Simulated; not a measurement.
# Magnetic order in a calculation of MgV₂O₄

MgV₂O₄ (space group Fd3̄m, No. 227). Collinear spins, PBE+U. Arrows show the moments; their direction in space is only a way to draw them. Other atoms are drawn small. Thin lines mark a cell that repeats in the calculation.

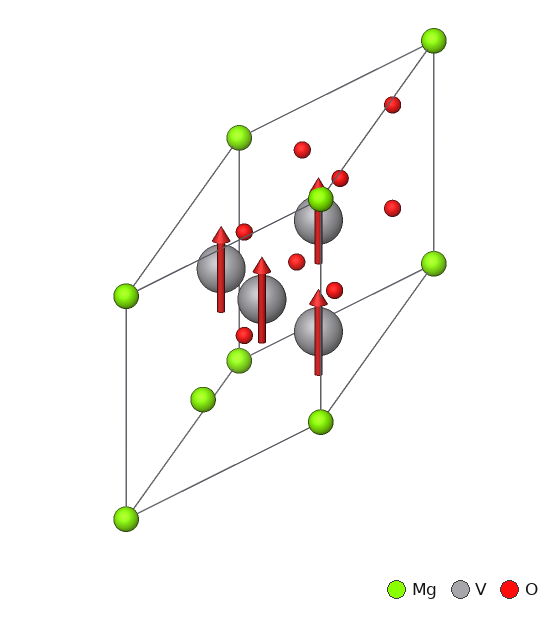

The V atoms carry 1.57 μB each, as the program attributes them to the atoms. All V moments point the same way: the order is ferromagnetic. One run doesn't tell whether another order has a lower energy.

Run time: 67 s on 8 threads of Arm Neoverse V1, shared host (SCF, PBE+U, spin-polarised, MgV2O4, 14 atoms, k-mesh 6×6×6, cutoff 420 eV).
